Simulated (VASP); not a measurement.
# Electron bands of TlBiSe₂ by LDA, PBE and r²SCAN

TlBiSe₂, trigonal, space group R3̄m (No. 166), with a = 4.282 Å and c = 22.755 Å. The same cell and path were run with LDA, PBE and r²SCAN in VASP. Each set has its zero at its own valence-band top.

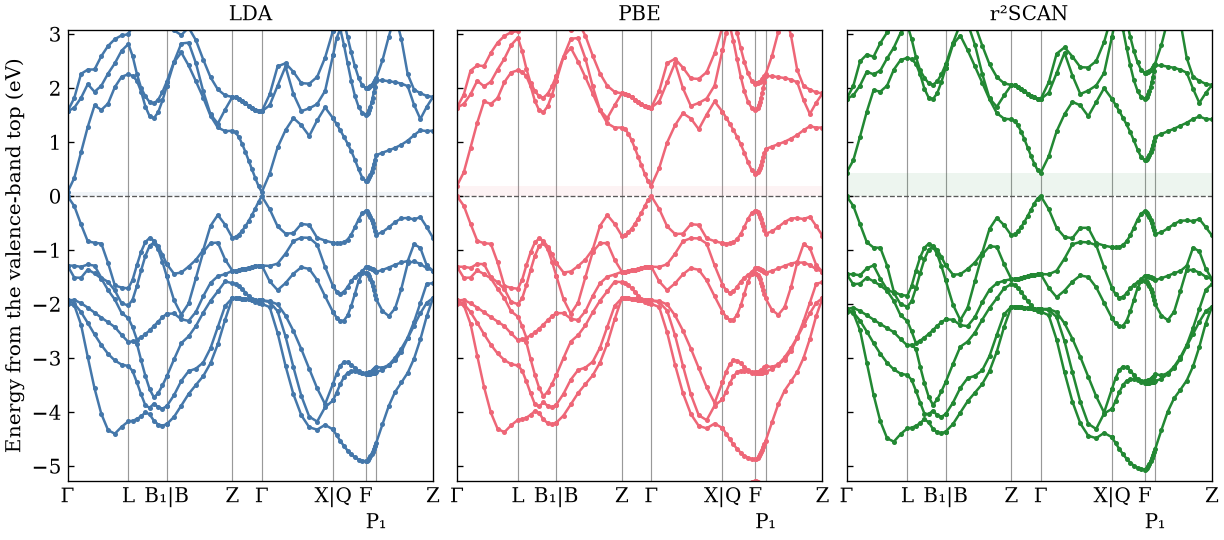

```
functional  gap on the path (eV)  smallest vertical gap (eV)  valence top  conduction bottom
       LDA                  0.07                        0.07            Γ                  Γ
       PBE                  0.19                        0.19            Γ                  Γ
    r²SCAN                  0.44                        0.44            Γ                  Γ
```

r²SCAN gives the widest gap on this path, 0.44 eV, and LDA the narrowest, 0.07 eV: 0.37 eV apart. Both band edges stay at the same points. Spin–orbit coupling is left out; with Bi and Tl in the crystal it would split and shift some of these bands, gaps included.

Values given without a source come from calculations.

Run times and hardware (VASP, SCF and bands, TlBiSe2, 4 atoms, k-mesh 6×6×6, cutoff 350 eV), all on 8 MPI ranks of Intel Xeon Platinum 8259CL at 2.50GHz (Skylake/Cascade Lake), shared host:

| level | wall time |
| --- | --- |
| LDA | 28 s |
| PBE | 30 s |
| r2SCAN | 94 s |
